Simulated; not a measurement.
# SrCo2As2: Hubbard U from linear response

Aim: a Hubbard U for Co in SrCo2As2 from linear response.

Program: an electronic-structure code. Level of theory: functionals named at each step; plane waves, collinear spin, no spin–orbit coupling. Results are calculated unless marked as measured.

## Step 1: The starting structure

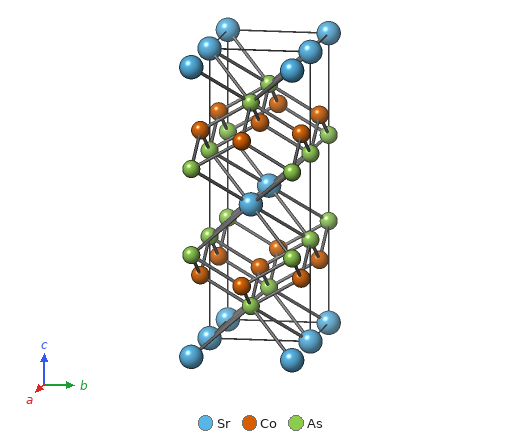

The cell as given, slightly off an axis (strontium blue, cobalt orange, arsenic green). 2×1×1 cells are drawn. This picture shows the conventional cell, with its axes. Some periodic images of atoms are drawn too.

As a file:

```cif
data_structure
_symmetry_space_group_name_H-M 'I4/mmm'
_symmetry_Int_Tables_number 139
_cell_length_a 3.9815
_cell_length_b 3.9815
_cell_length_c 11.4487
_cell_angle_alpha 90.000
_cell_angle_beta 90.000
_cell_angle_gamma 90.000
_cell_volume 181.49
loop_
_atom_site_label
_atom_site_type_symbol
_atom_site_symmetry_multiplicity
_atom_site_Wyckoff_symbol
_atom_site_fract_x
_atom_site_fract_y
_atom_site_fract_z
_atom_site_occupancy
Sr1 Sr 2 a 0.00000 0.00000 0.00000 1
Co1 Co 4 d 0.00000 0.50000 0.25000 1
As1 As 4 e 0.00000 0.00000 0.35135 1
```

The cell comes from a database of computed structures, and need not be the one that the compound takes in experiment.

## Step 2: The magnetic state

The response depends on the magnetic state, so a state is chosen first.

2 starts were run under PBE; the lowest per atom is taken, and its run is shown. Energies are taken at zero occupation width. All starts end ferromagnetic.

Input file input.yaml:

```yaml
crystal:
  lattice:
    - [-1.990757298, 1.990757298, 5.724363181]
    - [1.990757298, -1.990757298, 5.724363181]
    - [1.990757298, 1.990757298, -5.724363181]
  atoms:
    - { symbol: Sr, position: [0.0, 0.0, 0.0] }
    - { symbol: Co, position: [0.75, 0.25, 0.5], spin: 2.0 }
    - { symbol: Co, position: [0.25, 0.75, 0.5], spin: 2.0 }
    - { symbol: As, position: [0.35135471, 0.35135471, 0.0] }
    - { symbol: As, position: [0.64864529, 0.64864529, 0.0] }
magnetization:
  spin_polarized: true
kpoints:
  mp_grid: { grid: [14, 14, 14] }
hamiltonian:
  xc: pbe
scf:
  occupations: { method: fermi_dirac, width: 0.09 }
output:
  eigenvalues: true
```

On the command line:

```console
$ dft run input.yaml --threads 2 --pin off --max-ram 5120MiB --backend cpu --events-out ev --progress --plain --runs-dir out
```

Numbers of over 12 decimals in the logs are rounded to 6 here.

Output:

```text
basis.fft_grid_basis auto: the FFT boxes are laid along the combinations [[1, 0, 1], [0, 1, 1], [0, 0, 1]] of the cell's own vectors, 3.982, 3.982 and 6.379 Å long. The dense box has 27×27×45 points. Along the cell's own vectors, as sized, it would have 45×45×45, 2.78 times as many. Of the 16 symmetry operations that the crystal satisfies within crystal.symmetry.tolerance (time reversal apart; of a slab, those that k [...]
Engine: dft, aarch64-unknown-linux-gnu
Pseudopotentials: kind: paw
Pseudopotential: Sr, paw, valence charge 10, recommended cutoff 420 eV (normal), Sr.paw
Pseudopotential: Co, paw, valence charge 17, recommended cutoff 420 eV (normal), Co.paw
Pseudopotential: As, paw, valence charge 15, recommended cutoff 420 eV (normal), As.paw
Functional definition: PBE
  parameter kappa = 0.804
  parameter beta = 0.066725
  exchange = pbe_x(kappa = kappa, mu = beta*pi^2/3)
  correlation = pbe_c(beta = beta)
Crystal: 5 atoms, lattice volume = 90.745 Å³
Basis set: ecut = 420 eV, 1807 PW (Γ), FFT grids on a1+a3, a2+a3, a3
Bands: 47, of which v1, the nominal top of the filled ones, is band 37 counted from 1 (36 counted from 0)
Symmetry: 16 space group operations
Space group: I4/mmm (ITA 139), of the structure as read, at distance tolerance 4.5e-5 Å
Magnetic group: BNS 139.531 (UNI 1191), of the structure as read, at distance tolerance 4.5e-5 Å
k-points: 244 of 2744
Non-local potential: Sr, projectors of the file, l = 0: 3, l = 1: 2, l = 2: 2
Non-local potential: Co, projectors of the file, l = 0: 3, l = 1: 2, l = 2: 3, l = 3: 1
[...]
SCF 1 converged in 15 iterations: F = -23511.839327 eV  dr2 = 4.27e-9
[...]
SCF converged after 15 iterations
Magnetization: 1.0996 μB (37.5498 up, 36.4502 down)
Absolute magnetization: 1.2022 μB (∫|ρ↑−ρ↓|, with the PAW one-centre terms)
Spin contamination: 0.0418 ħ² per cell (⟨S²⟩ above its minimum at these occupations)
Per-site moments (μB) at R_I (Å): [(0.00969847, 1.357015), (0.537178, 0.950506), (0.537178, 0.950506), (0.00189027, 0.950506), (0.00189027, 0.950506)]
Free energy (F): -23511.839327 eV
Harris-Foulkes:  -23511.839327 eV  (|F-HF|=3.82e-9)
Internal energy: -23511.753532 eV  (E = F + TS)
E sigma→0 (E₀):  -23511.796430 eV
Entropy (-TS):   -0.085795 eV (-17.159 meV/atom)
Fermi energy:    13.023191 eV
--- Per-component energies (eV) ---
  E_band       = -1116.251646
  E_kinetic    = 1366.640924
  E_local      = -13060.856319  (includes V_loc(G=0)·N_el)
  E_nonlocal   = -219.630623
  E_hartree    = 6050.604898
  E_xc         = -651.745368
  E_vxc        = -733.859875  (∫ρ·V_xc dr)
  E_paw        = -9404.363385  (= ΣΔE_a)
  E_vpaw       = -569.763291  (= ΣTr[D̂ρ^β])
  E_aug_tail   = 0.000225  (compensation charges beyond the density's cutoff)
  E_ewald      = -7592.403884
  E_smearing   = -0.085795  (= −TS)
  E_closure    = -0.000000  (closes the sum)
  Σ components = -23511.839327   (vs F -23511.839327, Δ=0.00e0)
--- Band table (eV; the first three rows and the last of 488) ---
  k-point 0 ↑: bands = [... 33 lower, 11.8835, 12.1349, 12.1349, 12.1713, 13.7771, 14.9825, 14.9825, 15.6389, ... 6 higher]
  k-point 1 ↑: bands = [... 33 lower, 11.8347, 11.9102, 12.0678, 12.3740, 13.6031, 14.4371, 15.2896, 16.1666, ... 6 higher]
  k-point 2 ↑: bands = [... 33 lower, 11.7136, 11.7268, 11.8950, 12.5063, 13.3055, 13.8278, 15.8461, 15.9427, ... 6 higher]
  k-point 243 ↓: bands = [... 33 lower, 12.6010, 12.6010, 12.8860, 13.2354, 13.2987, 14.4793, 15.4154, 15.4154, ... 6 higher]
```

The job ended after 81 s (2 threads of Arm Neoverse V2, shared host; peak memory 1.4 GiB; 2.7 min of CPU time).

```
         start  atoms    final state  energy (meV an atom)
   parallel ++      5  ferromagnetic                   0.0
compensated +−      5  ferromagnetic                   0.0
```

Spin moment in the sphere by atom:

```
atom  spin moment in the sphere (μB)
 Sr1                           0.010
 Co2                           0.537
 Co3                           0.537
 As4                           0.002
 As5                           0.002
```

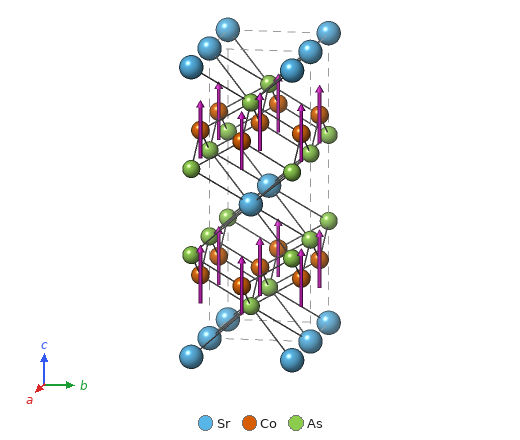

Spin moment in the sphere as arrows, the longest 0.537 μB. Up and down stand for the sign. Arrows give size and sign along the axis of quantisation, drawn up and down the page. 2×1×1 conventional cells are drawn. Some periodic images of atoms are drawn too.

Spin density of the compensated +− start:

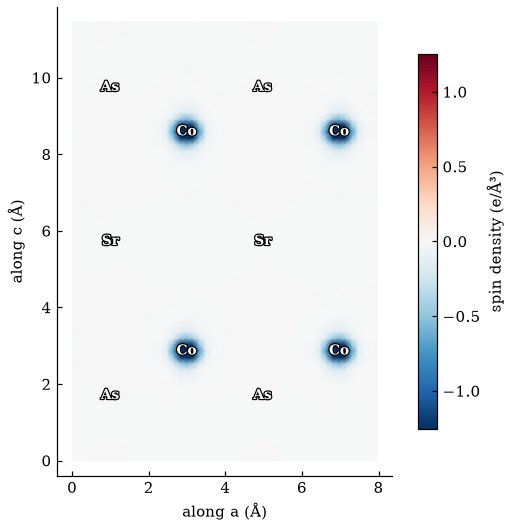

Spin density in the ac plane of the conventional cell at fractional y = 0.000, with atoms of Sr and Co and As within 0.2 Å of it. The map starts off the cell's origin, so that atoms lie inside it.

## Step 3: PBE

A run without U, to see what the plain functional makes of this start.

input.yaml, as its differences from that of step 2:

```diff
@@ -7,4 +7,4 @@
     - { symbol: Sr, position: [0.0, 0.0, 0.0] }
-    - { symbol: Co, position: [0.75, 0.25, 0.5], spin: 2.0 }
-    - { symbol: Co, position: [0.25, 0.75, 0.5], spin: 2.0 }
+    - { symbol: Co, position: [0.75, 0.25, 0.5], spin: 0.6 }
+    - { symbol: Co, position: [0.25, 0.75, 0.5], spin: 0.6 }
     - { symbol: As, position: [0.35135471, 0.35135471, 0.0] }
@@ -18,3 +18,3 @@
 scf:
-  occupations: { method: fermi_dirac, width: 0.09 }
+  occupations: { method: fermi_dirac, width: 0.1 }
 output:
```

Output:

```text
[...]
Crystal: 5 atoms, lattice volume = 90.745 Å³
Basis set: ecut = 420 eV, 1807 PW (Γ), FFT grids on a1+a3, a2+a3, a3
Bands: 46, of which v1, the nominal top of the filled ones, is band 37 counted from 1 (36 counted from 0)
Symmetry: 16 space group operations
[...]
k-points: 244 of 2744
[...]
Starting moments: Σ|m| = 1.2 μB on 2 of 5 sites
[...]
SCF iter   1: F=—  HF=-23512.137014 eV  |F-HF|=—  |Δ(HF+E_count)|=         —  Δρ=8.70e-2 (↑8.70e-2 ↓3.99e-2)  dr2=1.18e1  dr2_m=5.47e-1  M=0.345 μB ∫|m|=0.453 μB  β_m=0.30  ethr=3.10e-3  ⟨swp⟩=7.3  Hψ=96368  notcnv=0  defer=55
[...]
SCF iter  15: F=-23511.849512 eV  HF=-23511.849512 eV  |F-HF|=2.87e-9  |Δ(HF+E_count)|=  4.40e-10  Δρ=1.06e-6 (↑9.56e-7 ↓1.06e-6)  dr2=3.51e-9  dr2_m=2.58e-12  M=1.079 μB ∫|m|=1.179 μB  ethr=1.04e-11  ⟨swp⟩=8.2  Hψ=70530  notcnv=0
SCF 1 converged in 15 iterations: F = -23511.849512 eV  dr2 = 3.51e-9
[...]
SCF converged after 15 iterations
Magnetization: 1.0787 μB (37.5393 up, 36.4607 down)
Absolute magnetization: 1.1793 μB (∫|ρ↑−ρ↓|, with the PAW one-centre terms)
[...]
Per-site moments (μB) at R_I (Å): [(0.00927681, 1.357015), (0.527345, 0.950506), (0.527345, 0.950506), (0.00194861, 0.950506), (0.00194861, 0.950506)]
Free energy (F): -23511.849512 eV
[...]
Internal energy: -23511.741030 eV  (E = F + TS)
E sigma→0 (E₀):  -23511.795271 eV
Entropy (-TS):   -0.108481 eV (-21.696 meV/atom)
Fermi energy:    13.022863 eV
[...]
--- Band table (eV; the first three rows and the last of 488) ---
  k-point 0 ↑: bands = [... 33 lower, 11.8859, 12.1367, 12.1367, 12.1801, 13.7790, 14.9838, 14.9838, 15.6394, ... 5 higher]
  k-point 1 ↑: bands = [... 33 lower, 11.8371, 11.9148, 12.0696, 12.3799, 13.6049, 14.4387, 15.2910, 16.1669, ... 5 higher]
  k-point 2 ↑: bands = [... 33 lower, 11.7164, 11.7308, 11.8968, 12.5124, 13.3073, 13.8298, 15.8470, 15.9443, ... 5 higher]
  k-point 243 ↓: bands = [... 33 lower, 12.5966, 12.5966, 12.8853, 13.2248, 13.2945, 14.4763, 15.4126, 15.4126, ... 5 higher]
```

Wall time 79 s (2 threads); peak memory 1.4 GiB.

Read from the output:

* magnetization: 1.079 μB
* final state: ferromagnetic
* largest moment: 0.527 μB

## Step 4: PBE, one cell

The cheapest recipe shifts the site in the one cell.

input.yaml, as its differences from that of step 3:

```diff
@@ -14,5 +14,6 @@
 kpoints:
-  mp_grid: { grid: [14, 14, 14] }
+  mp_grid: { grid: [10, 10, 10] }
 hamiltonian:
   xc: pbe
+  hubbard: { sites: [{ species: Co, l: d, u_eff: linear-response }] }
 scf:
```

Output:

```text
[...]
Sr: projections on atomic orbitals take those of the free atom [Ar 3d10] 4s2 4p6 5s2, of charge +0.00 (hamiltonian.pseudopotentials.projection_atoms); the dataset's partial waves leave at most 2.8e-6 of an orbital's norm unspanned inside its sphere
Co: projections on atomic orbitals take those of the free atom [Ne] 3s2 3p6 3d7 4s2, of charge +0.00 (hamiltonian.pseudopotentials.projection_atoms); the dataset's partial waves leave at most 1.4e-6 of an orbital's norm unspanned inside its sphere
As: projections on atomic orbitals take those of the free atom [Ar] 3d10 4s2 4p3, of charge +0.00 (hamiltonian.pseudopotentials.projection_atoms); the dataset's partial waves leave at most 1.7e-6 of an orbital's norm unspanned inside its sphere
[...]
davidson cushion auto → off  (block headroom 8 ≥ Hubbard manifold empty extent 3; pin scf.eigensolver.cushion to override)
LR-U cycle 1: input U_eff = [0.000, 0.000] eV
Crystal: 5 atoms, lattice volume = 90.745 Å³
Basis set: ecut = 420 eV, 1807 PW (Γ), FFT grids on a1+a3, a2+a3, a3
Bands: 46, of which v1, the nominal top of the filled ones, is band 37 counted from 1 (36 counted from 0)
Symmetry: 16 space group operations
[...]
k-points: 102 of 1000
[...]
Starting moments: Σ|m| = 1.2 μB on 2 of 5 sites
[...]
iter 1 solved again at ethr=1.73e-3 eV; its pass at ethr=1.00e-1 eV (dr2=1.28e0 eV) is discarded
[...]
SCF iter   9: F=—  HF=-23511.847120 eV  |F-HF|=—  |Δ(HF+E_count)|=   1.10e-3  Δρ=8.51e-4 (↑8.51e-4 ↓2.44e-4)  dr2=7.33e-4  dr2_m=9.59e-5  M=1.023 μB ∫|m|=1.111 μB  β_m=0.30  ethr=4.45e-7  ⟨swp⟩=4.0  Hψ=24995  notcnv=0
[...]
spin-set hold released at iteration 9 (site moments contracting): the magnetisation degrees of freedom join the quasi-Newton model from the next iteration; the mixer history was flushed
SCF iter  10: F=—  HF=-23511.847952 eV  |F-HF|=—  |Δ(HF+E_count)|=   8.32e-4  Δρ=6.08e-4 (↑6.08e-4 ↓4.33e-4)  dr2=6.47e-5  dr2_m=2.20e-4  M=1.029 μB ∫|m|=1.118 μB  β_m=0.65  ethr=4.45e-7  ⟨swp⟩=3.3  Hψ=18287  notcnv=0
[...]
SCF iter  22: F=-23511.849471 eV  HF=-23511.849471 eV  |F-HF|=0.00e0  |Δ(HF+E_count)|=    0.00e0  Δρ=2.17e-8 (↑2.17e-8 ↓2.09e-8)  dr2=1.45e-12  dr2_m=9.08e-15  M=1.074 μB ∫|m|=1.175 μB  ethr=1.57e-12 (applied; sched 1.00e-12)  ⟨swp⟩=2.0  Hψ=17282  notcnv=0
SCF 1 converged in 22 iterations: F = -23511.849471 eV  dr2 = 1.45e-12
[...]
Symmetry: 8 space group operations
k-points: 102 of 1000 (time reversal used)
[...]
Starting moments: Σ|m| = 1.2 μB on 2 of 5 sites; this step starts from the density that it was given
[...]
eigensolver tolerance schedule calibrated: the retry pair's looser diagonalisation under-reported the residual by θ = 0.50 (0.24/decade); ethr = c·dr2/N_el runs at the constant in force after the calibration composes with the one it found (an armed cap, an earlier calibration), c = 1.8e-2
[...]
SCF 2 converged in 17 iterations: F = -23511.748915 eV  dr2 = 7.57e-13
LR-U cycle 1: largest |computed − input| of the U and V asked for = 6.8299 eV
LR-U result after 1 cycle(s), on one cell, whose images are shifted too, at d_alpha = 0.0125 eV:
  orbit [1, 2]: n₀ = 8.0452, χ₀ = -0.8623 eV⁻¹, χ = -0.1245 eV⁻¹, U = 6.830 eV (written back: yes)
Signs of the perturbation — each orbit's converged response is one sign's alone; on orbit [1, 2], the minus sign is not solved: the plus sign's trace and free energy read its response alike
[...]
SCF 3 converged in 24 iterations: F = -23503.235246 eV  dr2 = 2.15e-8
[...]
Symmetry: 4 space group operations
k-points: 282 of 1000
[...]
SCF 4 converged in 3 iterations: F = -23503.235246 eV  dr2 = 3.44e-9
[...]
SCF 5 converged in 8 iterations: F = -23504.533123 eV  dr2 = 7.25e-9
[...]
SCF 6 converged in 2 iterations: F = -23504.533123 eV  dr2 = 3.16e-9
Symmetry: 2 space group operations
k-points: 282 of 1000 (time reversal used)
[...]
SCF 7 converged in 2 iterations: F = -23504.533123 eV  dr2 = 2.39e-8
k-points: 171 of 1000 (time reversal used)
[...]
SCF 8 converged in 4 iterations: F = -23504.533122 eV  dr2 = 1.17e-8
[...]
an SCF along what the orbitals of the run's state read of its open shells (or to have them read: on a GPU, or by another smearing), with 12 of the crystal's symmetry operations given up (171 k-points in place of 102), reached no lower state that the run goes on to. This is no proof of a minimum
SCF converged after 2 iterations
Magnetization: 3.5848 μB (38.7924 up, 35.2076 down)
Absolute magnetization: 3.9762 μB (∫|ρ↑−ρ↓|, with the PAW one-centre terms)
[...]
Per-site moments (μB) at R_I (Å): [(0.00818381, 1.357015), (1.756393, 0.950506), (1.756393, 0.950506), (-0.052753, 0.950506), (-0.052753, 0.950506)]
Free energy (F): -23504.533123 eV
[...]
Internal energy: -23504.480659 eV  (E = F + TS)
E sigma→0 (E₀):  -23504.506891 eV
Entropy (-TS):   -0.052463 eV (-10.493 meV/atom)
Fermi energy:    12.985653 eV
[...]
--- Band table (eV; the first three rows and the last of 204) ---
  k-point 0 ↑: bands = [... 33 lower, 8.6930, 9.6347, 10.4706, 10.4706, 13.9176, 14.1376, 14.1376, 15.4786, ... 5 higher]
  k-point 1 ↑: bands = [... 33 lower, 8.6037, 9.6219, 10.3037, 10.3184, 13.0503, 13.2411, 15.1910, 15.3110, ... 5 higher]
  k-point 2 ↑: bands = [... 33 lower, 8.4219, 9.5118, 9.8850, 10.0823, 12.2379, 12.2587, 14.9901, 16.4522, ... 5 higher]
  k-point 101 ↓: bands = [... 33 lower, 12.4993, 13.0915, 13.0915, 13.6702, 15.4018, 15.5247, 17.0871, 17.3983, ... 5 higher]
Occupation matrices written to <dir>
```

It took 13 min on 2 threads; peak memory 3.8 GiB.

Site by site:

| site | electrons | χ₀ (1/eV) | χ (1/eV) | U (eV) |
| --- | --- | --- | --- | --- |
| Co2 and 1 alike | 8.045 | -0.8623 | -0.1245 | 6.83 |

For Co2 the on-site elements alone give 1/χ₀ − 1/χ = 6.87 eV, the inverses of the full matrices 6.65 eV, and the program reports 6.83 eV, after an interpolation towards a dense mesh that it makes on unshifted meshes and on single cells of several shells. The state, moments and gap printed next belong to the closing SCF at this U.

This step gave:

```yaml
magnetization: 3.585 μB
final_state: ferromagnetic
largest_moment: 1.756 μB
```

U on Co is 6.83 eV. All images of the site are shifted together here, so the value is not converged.

The run warns that the state on which the response was measured is in doubt.

[end of part 1 of 2]

[Logs and program files are shortened in this print: banners, set-up blocks, solver, clock and traceback lines can be left out without a mark of their own.]

[Logs are printed without paths, hosts, clocks, repeated set-up lines and the standing remarks that a program may print on its own settings, such as how far it seeks lower states.]

[Hosts, paths, dates, database ids (printed as entryN), source tags and the programs' standing remarks are cut or masked in the printed files.]

[Where a cell is said to come from a database of computed structures, the database is the Materials Project.]
